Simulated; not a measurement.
# InHSBr: molecular dynamics

InHSBr, multiplicity 2, computed with UKS PBE/def2-SVP.

The geometry comes from this level: PBE0-D4/def2-TZVP. Figures and captions count atoms from 1; the log counts them from 0 in places.

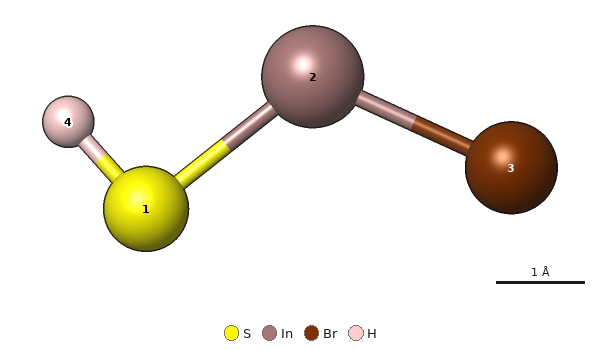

Fig. 1: The structure as given in the input (ball-and-stick view, seen on its broad side; atoms are numbered from 1 in the order of the input). Sticks mark near contacts.

**Summary**

```csv
quantity,value
outcome,finished
mean temperature over the second half,276 K
trajectory,"50 steps, 25 fs"
ensemble,nvt_nose_hoover
temperature in the input,700 K
time step,0.5 fs
potential energy (last step),−86046.6018 eV
⟨S²⟩ (last step),0.752
SCF solution under orbital rotations (last step),stable
largest force (length of the vector) (last step),1.600 eV/Å
dipole moment (last step),2.38 D
hardware,"4 threads of Arm Neoverse V1, 23 GiB of memory available, shared host"
wall time,48 s (CPU time 2.9 min)
peak memory,0.15 GiB
```

**Notes**

So short a trajectory is not equilibrated. The temperature stays far from the 700 K of the thermostat over the second half: the run isn't equilibrated.

**Input file**
```yaml
crystal:
  periodic: [false, false, false]
  atoms:
    - {symbol: S, position_ang: [-1.137354, -0.834485, 0.480629]}
    - {symbol: In, position_ang: [0.480249, 0.729583, -0.437097]}
    - {symbol: Br, position_ang: [2.897190, 0.144640, -0.132771]}
    - {symbol: H, position_ang: [-2.184485, -0.100037, 0.068940]}
basis:
  gaussian: {orbitals: def2-SVP}
magnetization: {spin_polarized: true, initial_magnetization: 1}
hamiltonian: {xc: {name: PBE}}
md: {timestep: 0.5 fs, n_steps: 50, ensemble: nvt_nose_hoover, temperature: 700, initial_velocities: maxwell_boltzmann, seed: 824}
```

Command:
```bash
dft run in.yaml --threads 4 --pin off --events-out ev --progress --plain --max-ram 10444MiB
```

**Log**
```
Functional definition: PBE
  name "PBE"
  cite "Perdew, Burke & Ernzerhof, Phys. Rev. Lett. 77, 3865 (1996) doi:10.1103/PhysRevLett.77.3865"
  parent pbe
  parameter kappa = 0.804
  parameter beta = 0.06672455060314922
  exchange = pbe_x(kappa = kappa, mu = beta*pi^2/3)
  correlation = pbe_c(beta = beta)
924 factors; their error is unknown
mean field evaluation 1: about -86045.2157 eV, gradient 1.5e1 eV
mean field evaluation 2: about -86036.5207 eV, gradient 3.7e1 eV
mean field evaluation 4: about -86046.6450 eV, gradient 4.2e0 eV
mean field evaluation 8: about -86046.6922 eV, gradient 6.7e-2 eV
mean field evaluation 16: about -86046.6922 eV, gradient 4.5e-5 eV
mean field -86046.69220217 eV, -3162.1576138868 hartree, gradient 4.5e-5 eV, S^2 0.752089; 1 other end points of the search recorded, 0 dependent functions left out
the calculation of the forces begins
reference -86046.69223886 eV, -3162.1576152353 hartree; 37, 36 occupied and 44, 45 virtual orbitals, 924 factors
md step     0: t =     0.00 fs  T =   700.0 K  F+E_penalty+E_count = -86046.69220217 eV  E_kin = 0.180964 eV  conserved = -86046.51123817 eV  (41 SCF iters)
these checks for a lower state are left out or cut short: starts, cluster_reference, orbital_swaps, neighbouring_geometries, increment
924 factors; their error is unknown
mean field -86046.68110891 eV, -3162.1572062172 hartree, gradient 5.8e-5 eV, S^2 0.752086; 0 other end points of the search recorded, 0 dependent functions left out
the calculation of the forces begins
reference -86046.68114563 eV, -3162.1572075666 hartree; 37, 36 occupied and 44, 45 virtual orbitals, 924 factors
md step     1: t =     0.50 fs  T =   657.7 K  F+E_penalty+E_count = -86046.68110891 eV  E_kin = 0.170017 eV  conserved = -86046.51109205 eV  (27 SCF iters)
[... from here on the SCF iterations and repeated set-up lines of each step are left out, up to the last step ...]
md step     2: t =     1.00 fs  T =   607.5 K  F+E_penalty+E_count = -86046.66794728 eV  E_kin = 0.157055 eV  conserved = -86046.51089338 eV  (27 SCF iters)
md step     3: t =     1.50 fs  T =   561.4 K  F+E_penalty+E_count = -86046.65582825 eV  E_kin = 0.145126 eV  conserved = -86046.51070442 eV  (27 SCF iters)
md step     4: t =     2.00 fs  T =   530.3 K  F+E_penalty+E_count = -86046.64767529 eV  E_kin = 0.137086 eV  conserved = -86046.51059440 eV  (26 SCF iters)
md step     5: t =     2.50 fs  T =   520.6 K  F+E_penalty+E_count = -86046.64518227 eV  E_kin = 0.134585 eV  conserved = -86046.51060626 eV  (27 SCF iters)
md step     6: t =     3.00 fs  T =   531.7 K  F+E_penalty+E_count = -86046.64816780 eV  E_kin = 0.137448 eV  conserved = -86046.51073460 eV  (28 SCF iters)
md step     7: t =     3.50 fs  T =   556.1 K  F+E_penalty+E_count = -86046.65465553 eV  E_kin = 0.143750 eV  conserved = -86046.51092838 eV  (26 SCF iters)
md step     8: t =     4.00 fs  T =   582.4 K  F+E_penalty+E_count = -86046.66163852 eV  E_kin = 0.150554 eV  conserved = -86046.51111767 eV  (27 SCF iters)
md step     9: t =     4.50 fs  T =   599.3 K  F+E_penalty+E_count = -86046.66613990 eV  E_kin = 0.154940 eV  conserved = -86046.51124483 eV  (27 SCF iters)
md step    10: t =     5.00 fs  T =   599.1 K  F+E_penalty+E_count = -86046.66610301 eV  E_kin = 0.154876 eV  conserved = -86046.51128380 eV  (26 SCF iters)
md step    11: t =     5.50 fs  T =   578.9 K  F+E_penalty+E_count = -86046.66082308 eV  E_kin = 0.149655 eV  conserved = -86046.51123928 eV  (26 SCF iters)
md step    12: t =     6.00 fs  T =   541.0 K  F+E_penalty+E_count = -86046.65090517 eV  E_kin = 0.139855 eV  conserved = -86046.51113569 eV  (27 SCF iters)
md step    13: t =     6.50 fs  T =   491.3 K  F+E_penalty+E_count = -86046.63790589 eV  E_kin = 0.127002 eV  conserved = -86046.51100419 eV  (28 SCF iters)
md step    14: t =     7.00 fs  T =   437.5 K  F+E_penalty+E_count = -86046.62385674 eV  E_kin = 0.113099 eV  conserved = -86046.51087298 eV  (29 SCF iters)
md step    15: t =     7.50 fs  T =   387.5 K  F+E_penalty+E_count = -86046.61081689 eV  E_kin = 0.100184 eV  conserved = -86046.51076330 eV  (29 SCF iters)
md step    16: t =     8.00 fs  T =   348.1 K  F+E_penalty+E_count = -86046.60052589 eV  E_kin = 0.089983 eV  conserved = -86046.51068893 eV  (29 SCF iters)
md step    17: t =     8.50 fs  T =   323.7 K  F+E_penalty+E_count = -86046.59417080 eV  E_kin = 0.083676 eV  conserved = -86046.51065740 eV  (28 SCF iters)
md step    18: t =     9.00 fs  T =   316.3 K  F+E_penalty+E_count = -86046.59225423 eV  E_kin = 0.081763 eV  conserved = -86046.51067194 eV  (28 SCF iters)
md step    19: t =     9.50 fs  T =   325.0 K  F+E_penalty+E_count = -86046.59454265 eV  E_kin = 0.084012 eV  conserved = -86046.51073123 eV  (29 SCF iters)
md step    20: t =    10.00 fs  T =   346.1 K  F+E_penalty+E_count = -86046.60008831 eV  E_kin = 0.089483 eV  conserved = -86046.51082941 eV  (28 SCF iters)
md step    21: t =    10.50 fs  T =   373.8 K  F+E_penalty+E_count = -86046.60732932 eV  E_kin = 0.096626 eV  conserved = -86046.51095578 eV  (29 SCF iters)
md step    22: t =    11.00 fs  T =   400.3 K  F+E_penalty+E_count = -86046.61428192 eV  E_kin = 0.103475 eV  conserved = -86046.51109110 eV  (28 SCF iters)
md step    23: t =    11.50 fs  T =   417.6 K  F+E_penalty+E_count = -86046.61885150 eV  E_kin = 0.107963 eV  conserved = -86046.51120918 eV  (27 SCF iters)
md step    24: t =    12.00 fs  T =   419.1 K  F+E_penalty+E_count = -86046.61925577 eV  E_kin = 0.108337 eV  conserved = -86046.51127838 eV  (27 SCF iters)
md step    25: t =    12.50 fs  T =   400.9 K  F+E_penalty+E_count = -86046.61451679 eV  E_kin = 0.103648 eV  conserved = -86046.51126941 eV  (27 SCF iters)
md step    26: t =    13.00 fs  T =   364.3 K  F+E_penalty+E_count = -86046.60489876 eV  E_kin = 0.094171 eV  conserved = -86046.51116807 eV  (27 SCF iters)
md step    27: t =    13.50 fs  T =   315.6 K  F+E_penalty+E_count = -86046.59209780 eV  E_kin = 0.081588 eV  conserved = -86046.51098835 eV  (27 SCF iters)
md step    28: t =    14.00 fs  T =   265.8 K  F+E_penalty+E_count = -86046.57898811 eV  E_kin = 0.068722 eV  conserved = -86046.51077928 eV  (28 SCF iters)
md step    29: t =    14.50 fs  T =   227.4 K  F+E_penalty+E_count = -86046.56885186 eV  E_kin = 0.058784 eV  conserved = -86046.51061201 eV  (41 SCF iters)
md step    30: t =    15.00 fs  T =   210.1 K  F+E_penalty+E_count = -86046.56428828 eV  E_kin = 0.054311 eV  conserved = -86046.51055097 eV  (28 SCF iters)
md step    31: t =    15.50 fs  T =   217.5 K  F+E_penalty+E_count = -86046.56624287 eV  E_kin = 0.056226 eV  conserved = -86046.51062094 eV  (28 SCF iters)
md step    32: t =    16.00 fs  T =   245.6 K  F+E_penalty+E_count = -86046.57363457 eV  E_kin = 0.063481 eV  conserved = -86046.51079373 eV  (28 SCF iters)
md step    33: t =    16.50 fs  T =   284.1 K  F+E_penalty+E_count = -86046.58377697 eV  E_kin = 0.073456 eV  conserved = -86046.51100343 eV  (28 SCF iters)
md step    34: t =    17.00 fs  T =   320.8 K  F+E_penalty+E_count = -86046.59337273 eV  E_kin = 0.082927 eV  conserved = -86046.51117951 eV  (28 SCF iters)
md step    35: t =    17.50 fs  T =   344.7 K  F+E_penalty+E_count = -86046.59959645 eV  E_kin = 0.089114 eV  conserved = -86046.51127480 eV  (28 SCF iters)
md step    36: t =    18.00 fs  T =   349.7 K  F+E_penalty+E_count = -86046.60083658 eV  E_kin = 0.090416 eV  conserved = -86046.51127755 eV  (27 SCF iters)
md step    37: t =    18.50 fs  T =   335.1 K  F+E_penalty+E_count = -86046.59691708 eV  E_kin = 0.086635 eV  conserved = -86046.51120345 eV  (29 SCF iters)
md step    38: t =    19.00 fs  T =   304.8 K  F+E_penalty+E_count = -86046.58888566 eV  E_kin = 0.078788 eV  conserved = -86046.51108239 eV  (29 SCF iters)
md step    39: t =    19.50 fs  T =   265.6 K  F+E_penalty+E_count = -86046.57856672 eV  E_kin = 0.068664 eV  conserved = -86046.51094595 eV  (29 SCF iters)
md step    40: t =    20.00 fs  T =   225.7 K  F+E_penalty+E_count = -86046.56807001 eV  E_kin = 0.058345 eV  conserved = -86046.51082015 eV  (29 SCF iters)
md step    41: t =    20.50 fs  T =   192.6 K  F+E_penalty+E_count = -86046.55937181 eV  E_kin = 0.049790 eV  conserved = -86046.51072318 eV  (29 SCF iters)
md step    42: t =    21.00 fs  T =   172.2 K  F+E_penalty+E_count = -86046.55401227 eV  E_kin = 0.044530 eV  conserved = -86046.51066601 eV  (28 SCF iters)
md step    43: t =    21.50 fs  T =   168.2 K  F+E_penalty+E_count = -86046.55290636 eV  E_kin = 0.043477 eV  conserved = -86046.51065400 eV  (25 SCF iters)
md step    44: t =    22.00 fs  T =   181.1 K  F+E_penalty+E_count = -86046.55624853 eV  E_kin = 0.046829 eV  conserved = -86046.51068814 eV  (25 SCF iters)
md step    45: t =    22.50 fs  T =   209.1 K  F+E_penalty+E_count = -86046.56349368 eV  E_kin = 0.054048 eV  conserved = -86046.51076539 eV  (28 SCF iters)
md step    46: t =    23.00 fs  T =   247.2 K  F+E_penalty+E_count = -86046.57341049 eV  E_kin = 0.063914 eV  conserved = -86046.51087789 eV  (29 SCF iters)
md step    47: t =    23.50 fs  T =   288.8 K  F+E_penalty+E_count = -86046.58421718 eV  E_kin = 0.074662 eV  conserved = -86046.51101142 eV  (29 SCF iters)
md step    48: t =    24.00 fs  T =   325.8 K  F+E_penalty+E_count = -86046.59382009 eV  E_kin = 0.084220 eV  conserved = -86046.51114439 eV  (27 SCF iters)
md step    49: t =    24.50 fs  T =   350.3 K  F+E_penalty+E_count = -86046.60016869 eV  E_kin = 0.090565 eV  conserved = -86046.51124787 eV  (27 SCF iters)
these checks for a lower state are left out or cut short: starts, cluster_reference, orbital_swaps, neighbouring_geometries, increment
924 factors; their error is unknown
mean field -86046.60171351 eV, -3162.1542884901 hartree, gradient 5.3e-5 eV, S^2 0.752104; 0 other end points of the search recorded, 0 dependent functions left out
the calculation of the forces begins
reference -86046.60175032 eV, -3162.1542898428 hartree; 37, 36 occupied and 44, 45 virtual orbitals, 924 factors
924 factors; their error is unknown
mean field -86046.60171351 eV, -3162.1542884901 hartree, gradient 5.3e-5 eV, S^2 0.752104; 2 other end points of the search recorded, 0 dependent functions left out
the calculation of the forces begins
reference -86046.60175032 eV, -3162.1542898428 hartree; 37, 36 occupied and 44, 45 virtual orbitals, 924 factors
md step    50: t =    25.00 fs  T =   356.5 K  F+E_penalty+E_count = -86046.60171351 eV  E_kin = 0.092174 eV  conserved = -86046.51129017 eV  (41 SCF iters)
```

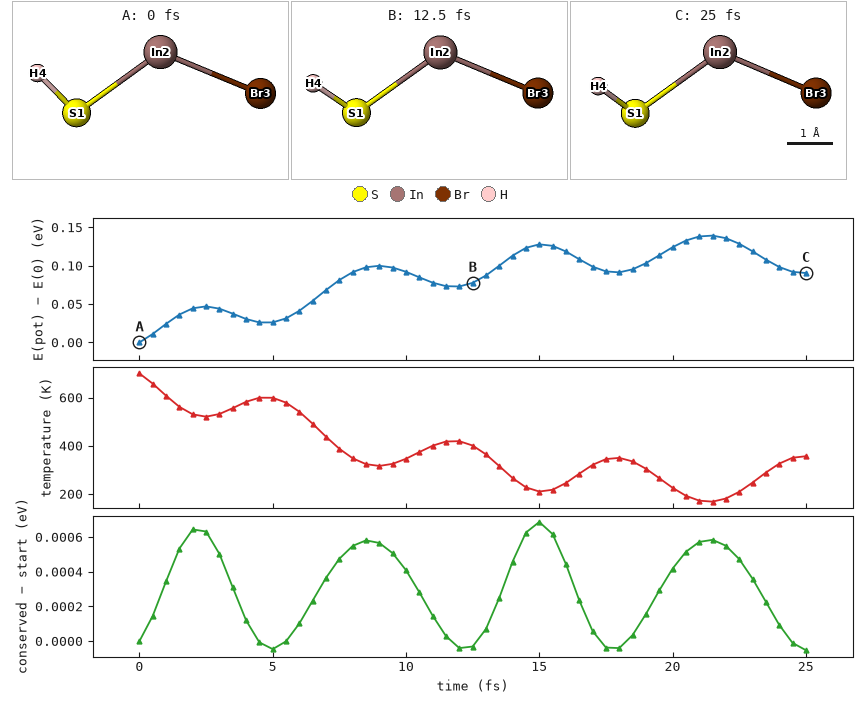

Fig. 2: Frames of the molecular dynamics (ball-and-stick, seen at a tilt) above the curves, on which the letters mark them. The trajectory kept here has 51 frames over 25 fs. The temperature starts at 700 K, ranges from 168 to 700 K and averages 276 K over the second half. The potential energy ends 0.090 eV above its first value. The conserved quantity stays within 0.00074 eV. After an unweighted best fit of the last frame on the first, the root-mean-square displacement is 0.16 Å.

```
Total energy: -86046.60175032 eV, -3162.1542898428 hartree
Atom 0 at    -1.119220    -0.854958     0.477425 Å, force    -0.166856    -0.318956     0.182982 eV/Å
Atom 1 at     0.513591     0.729996    -0.441757 Å, force    -1.302291     0.633569    -0.279996 eV/Å
Atom 2 at     2.841098     0.150105    -0.130712 Å, force     1.543229    -0.389331     0.163024 eV/Å
Atom 3 at    -2.112787     0.070823     0.538401 Å, force    -0.074082     0.074718    -0.066010 eV/Å
Dipole moment:    -0.334823     0.345214    -0.121132 e Å
```

**Trajectory as extended XYZ (Å, eV, eV/Å), 21 of the 51 frames kept, from step=0 to step=50**
```
4
Properties=species:S:1:pos:R:3:forces:R:3 step=0 time_fs=0.0 energy=-86046.69220 temperature=700.0
S    -1.1374   -0.8345    0.4806    0.0225  -0.6528   0.3752
In    0.4802    0.7296   -0.4371   -0.1186   0.4848  -0.2770
Br    2.8972    0.1446   -0.1328    0.4987  -0.1183   0.0618
H    -2.1845   -0.1000    0.0689   -0.4026   0.2863  -0.1600
4
Properties=species:S:1:pos:R:3:forces:R:3 step=2 time_fs=1.0 energy=-86046.66795 temperature=607.5
S    -1.1356   -0.8330    0.4791    0.5440  -1.0523   0.5772
In    0.4822    0.7289   -0.4369   -0.1785   0.5205  -0.2931
Br    2.8936    0.1452   -0.1329    0.5526  -0.1355   0.0687
H    -2.1771   -0.1134    0.1037   -0.9181   0.6673  -0.3528
4
Properties=species:S:1:pos:R:3:forces:R:3 step=5 time_fs=2.5 energy=-86046.64518 temperature=520.6
S    -1.1326   -0.8315    0.4772    0.8078  -1.2837   0.6542
In    0.4851    0.7279   -0.4367   -0.2720   0.5761  -0.3169
Br    2.8882    0.1461   -0.1330    0.6363  -0.1624   0.0795
H    -2.1832   -0.1210    0.1494   -1.1721   0.8699  -0.4168
4
Properties=species:S:1:pos:R:3:forces:R:3 step=8 time_fs=4.0 energy=-86046.66164 temperature=582.4
S    -1.1291   -0.8307    0.4757    0.2363  -0.9531   0.4829
In    0.4880    0.7271   -0.4366   -0.3674   0.6334  -0.3404
Br    2.8831    0.1469   -0.1331    0.7233  -0.1902   0.0907
H    -2.2130   -0.1108    0.1865   -0.5922   0.5099  -0.2332
4
Properties=species:S:1:pos:R:3:forces:R:3 step=10 time_fs=5.0 energy=-86046.66610 temperature=599.1
S    -1.1266   -0.8306    0.4749   -0.3675  -0.5889   0.3404
In    0.4899    0.7266   -0.4365   -0.4308   0.6706  -0.3551
Br    2.8798    0.1474   -0.1331    0.7823  -0.2088   0.0983
H    -2.2409   -0.0974    0.2081    0.0160   0.1271  -0.0836
4
Properties=species:S:1:pos:R:3:forces:R:3 step=12 time_fs=6.0 energy=-86046.65091 temperature=541.0
S    -1.1243   -0.8307    0.4742   -0.9209  -0.2579   0.2364
In    0.4917    0.7261   -0.4364   -0.4936   0.7050  -0.3681
Br    2.8765    0.1479   -0.1332    0.8411  -0.2269   0.1057
H    -2.2686   -0.0827    0.2290    0.5734  -0.2202   0.0261
4
Properties=species:S:1:pos:R:3:forces:R:3 step=15 time_fs=7.5 energy=-86046.61082 temperature=387.5
S    -1.1214   -0.8309    0.4733   -1.4463   0.0483   0.1750
In    0.4944    0.7255   -0.4364   -0.5861   0.7489  -0.3834
Br    2.8719    0.1486   -0.1332    0.9274  -0.2527   0.1162
H    -2.2989   -0.0653    0.2609    1.1051  -0.5445   0.0922
4
Properties=species:S:1:pos:R:3:forces:R:3 step=18 time_fs=9.0 energy=-86046.59225 temperature=316.3
S    -1.1194   -0.8311    0.4725   -1.5423   0.0923   0.2008
In    0.4970    0.7251   -0.4365   -0.6763   0.7814  -0.3926
Br    2.8675    0.1492   -0.1332    1.0099  -0.2763   0.1257
H    -2.3060   -0.0592    0.2946    1.2088  -0.5974   0.0662
4
Properties=species:S:1:pos:R:3:forces:R:3 step=20 time_fs=10.0 energy=-86046.60009 temperature=346.1
S    -1.1186   -0.8312    0.4720   -1.3648  -0.0257   0.2478
In    0.4986    0.7249   -0.4366   -0.7349   0.7965  -0.3952
Br    2.8647    0.1495   -0.1332    1.0622  -0.2906   0.1313
H    -2.2965   -0.0622    0.3179    1.0375  -0.4802   0.0161
4
Properties=species:S:1:pos:R:3:forces:R:3 step=22 time_fs=11.0 energy=-86046.61428 temperature=400.3
S    -1.1183   -0.8313    0.4716   -0.9919  -0.2654   0.3071
In    0.5002    0.7248   -0.4367   -0.7923   0.8064  -0.3950
Br    2.8620    0.1499   -0.1331    1.1122  -0.3039   0.1364
H    -2.2771   -0.0697    0.3414    0.6719  -0.2371  -0.0484
4
Properties=species:S:1:pos:R:3:forces:R:3 step=25 time_fs=12.5 energy=-86046.61452 temperature=400.9
S    -1.1182   -0.8317    0.4712   -0.1308  -0.8211   0.3919
In    0.5024    0.7247   -0.4370   -0.8754   0.8128  -0.3904
Br    2.8583    0.1503   -0.1330    1.1831  -0.3220   0.1429
H    -2.2377   -0.0841    0.3755   -0.1769   0.3304  -0.1444
4
Properties=species:S:1:pos:R:3:forces:R:3 step=28 time_fs=14.0 energy=-86046.57899 temperature=265.8
S    -1.1183   -0.8326    0.4711    0.7143  -1.3779   0.4256
In    0.5045    0.7248   -0.4373   -0.9540   0.8122  -0.3824
Br    2.8549    0.1506   -0.1329    1.2499  -0.3383   0.1484
H    -2.2021   -0.0913    0.4067   -1.0101   0.9040  -0.1916
4
Properties=species:S:1:pos:R:3:forces:R:3 step=30 time_fs=15.0 energy=-86046.56429 temperature=210.1
S    -1.1181   -0.8337    0.4712    0.9198  -1.5135   0.4072
In    0.5058    0.7249   -0.4376   -1.0031   0.8099  -0.3767
Br    2.8528    0.1508   -0.1328    1.2925  -0.3484   0.1518
H    -2.1892   -0.0861    0.4252   -1.2092   1.0520  -0.1824
4
Properties=species:S:1:pos:R:3:forces:R:3 step=32 time_fs=16.0 energy=-86046.57363 temperature=245.6
S    -1.1177   -0.8353    0.4714    0.7060  -1.3545   0.3702
In    0.5070    0.7252   -0.4378   -1.0492   0.8068  -0.3711
Br    2.8508    0.1509   -0.1327    1.3337  -0.3579   0.1550
H    -2.1877   -0.0711    0.4420   -0.9905   0.9057  -0.1541
4
Properties=species:S:1:pos:R:3:forces:R:3 step=35 time_fs=17.5 energy=-86046.59960 temperature=344.7
S    -1.1167   -0.8383    0.4719   -0.1123  -0.7291   0.3228
In    0.5087    0.7256   -0.4383   -1.1127   0.7993  -0.3626
Br    2.8482    0.1511   -0.1325    1.3916  -0.3709   0.1595
H    -2.2013   -0.0335    0.4646   -0.1666   0.3007  -0.1197
4
Properties=species:S:1:pos:R:3:forces:R:3 step=38 time_fs=19.0 energy=-86046.58889 temperature=304.8
S    -1.1157   -0.8419    0.4726   -0.9033  -0.0685   0.3047
In    0.5101    0.7262   -0.4389   -1.1695   0.7853  -0.3525
Br    2.8460    0.1511   -0.1322    1.4425  -0.3814   0.1633
H    -2.2187    0.0105    0.4845    0.6304  -0.3354  -0.1155
4
Properties=species:S:1:pos:R:3:forces:R:3 step=40 time_fs=20.0 energy=-86046.56807 temperature=225.7
S    -1.1154   -0.8443    0.4732   -1.2241   0.2423   0.3011
In    0.5110    0.7267   -0.4393   -1.2033   0.7708  -0.3441
Br    2.8447    0.1510   -0.1320    1.4714  -0.3867   0.1651
H    -2.2238    0.0368    0.4964    0.9561  -0.6264  -0.1222
4
Properties=species:S:1:pos:R:3:forces:R:3 step=42 time_fs=21.0 energy=-86046.55401 temperature=172.2
S    -1.1154   -0.8466    0.4738   -1.3561   0.4194   0.2966
In    0.5117    0.7272   -0.4397   -1.2331   0.7517  -0.3341
Br    2.8437    0.1509   -0.1318    1.4956  -0.3904   0.1663
H    -2.2199    0.0571    0.5072    1.0937  -0.7807  -0.1289
4
Properties=species:S:1:pos:R:3:forces:R:3 step=45 time_fs=22.5 energy=-86046.56349 temperature=209.1
S    -1.1162   -0.8499    0.4750   -1.2165   0.4220   0.2774
In    0.5126    0.7281   -0.4404   -1.2691   0.7147  -0.3160
Br    2.8424    0.1507   -0.1314    1.5226  -0.3930   0.1666
H    -2.1946    0.0737    0.5210    0.9629  -0.7437  -0.1279
4
Properties=species:S:1:pos:R:3:forces:R:3 step=48 time_fs=24.0 energy=-86046.59382 temperature=325.8
S    -1.1179   -0.8530    0.4764   -0.6911   0.0849   0.2316
In    0.5133    0.7292   -0.4412   -1.2931   0.6684  -0.2950
Br    2.8415    0.1504   -0.1310    1.5385  -0.3919   0.1650
H    -2.1492    0.0749    0.5322    0.4458  -0.3614  -0.1016
4
Properties=species:S:1:pos:R:3:forces:R:3 step=50 time_fs=25.0 energy=-86046.60171 temperature=356.5
S    -1.1192   -0.8550    0.4774   -0.1669  -0.3190   0.1830
In    0.5136    0.7300   -0.4418   -1.3023   0.6336  -0.2800
Br    2.8411    0.1501   -0.1307    1.5432  -0.3893   0.1630
H    -2.1128    0.0708    0.5384   -0.0741   0.0747  -0.0660
```
